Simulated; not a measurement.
# Vibrational modes of Ca₂Sn

Ca₂Sn, cubic, space group Fm3̄m (No. 225), a = 7.470 Å. Drawn are two of the zone-centre modes. The arrows give direction and relative size of each atom's displacement. Modes computed with PBEsol from force constants that density-functional perturbation theory gave on 2 × 2 × 2 wavevectors (a plane-wave cutoff of 420 eV and 8 × 8 × 8 k-points), at the computed lattice constants.

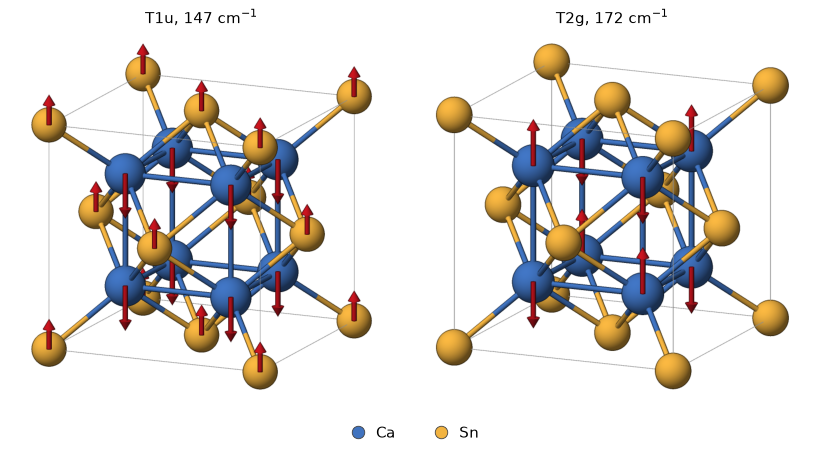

- The T1u mode at 147 cm⁻¹ is threefold, so the motion can also point elsewhere; in it Ca has 60 % of the kinetic energy.
- The T2g mode at 172 cm⁻¹ is threefold, so the motion can also point elsewhere; in it only Ca atoms move. It absorbs no infrared light.
- For polar vibrations these are the transverse frequencies; the longitudinal partner, which the crystal's own electric field lifts, lies higher.

The run says nothing on whether this crystal structure is the stable one.

Run time: 72 s on 4 threads of Arm Neoverse V2, shared host (DFPT phonons, PBEsol, Ca2Sn, 3 atoms, k-mesh 8×8×8, cutoff 420 eV, q-mesh 2×2×2).
